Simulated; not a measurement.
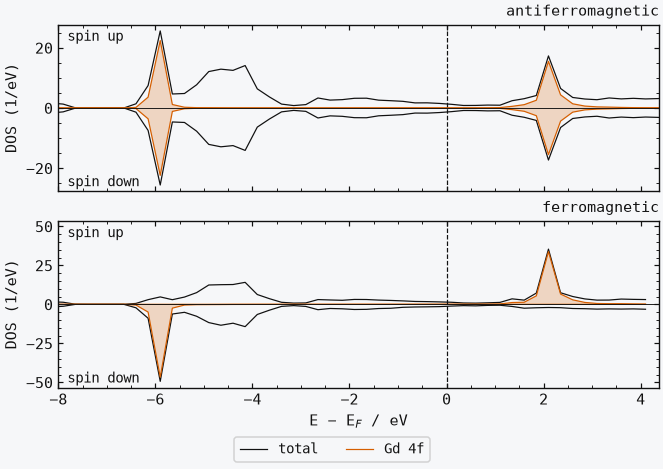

Spin-resolved densities of states of GdCu2Si2, space group I4/mmm (No. 139), 10 atoms in the cell, a database entry, rescaled, in two magnetic states on the same cell (spin down negative; each from its own Fermi level). DFT with PBE, PAW plane waves, Ueff = 1.26 eV on Cu d; Ueff = 2.84 eV on Gd f, spin-polarised, 5×5×4 k mesh, 420 eV cutoff.

**How does the magnetic order change the electronic structure?**

Antiferromagnetic: net moment 0.0 μB, local moments 14.4 μB in all, metal; ferromagnetic: net moment 14.1 μB, local moments 14.5 μB in all, metal.

**Which of these states is lowest in energy?**

The two lowest lie within 1 meV an atom, the ferromagnetic one lower, which is too close to call at this level.

The atoms aren't at rest in this cell (largest force 2.4 eV/Å), so the relaxed material can differ. Spin-orbit coupling is left out, which matters for Gd.

Timing: of two timed runs behind this (inputs of 10 atoms), the shorter took 62 s of wall time and the longer 77 s, on 2 threads (processor not recorded). The program was a development build.
